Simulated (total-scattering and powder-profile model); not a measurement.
# Thermal motion in the pair distribution function of BaZn

BaZn in the cubic space group Pm3̄m; a = 4.079 Å (computed by DFT). G(r) was computed for X-rays from the same positions with three strengths of thermal motion, and cut at Q = 25 Å⁻¹.

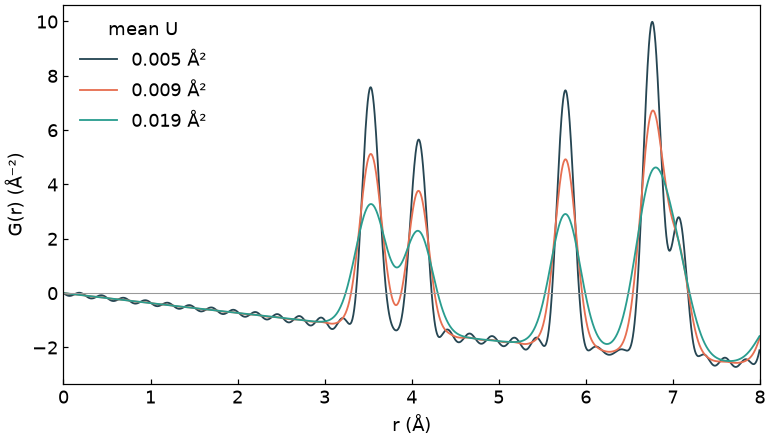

The highest peak shown, at 6.76 Å, sinks from 10.0 to 4.6 Å⁻² as the mean square displacement of the atoms (along one direction) goes from 0.005 to 0.019 Å². A pair's distance spreads by the displacements of both atoms, so its peak has the variance Uᵢ + Uⱼ; the number of pairs, and with it the area, stays. The model lets near neighbours move partly together, which keeps the first peaks sharper than the far ones. Whether BaZn takes this structure at room conditions isn't tested here.
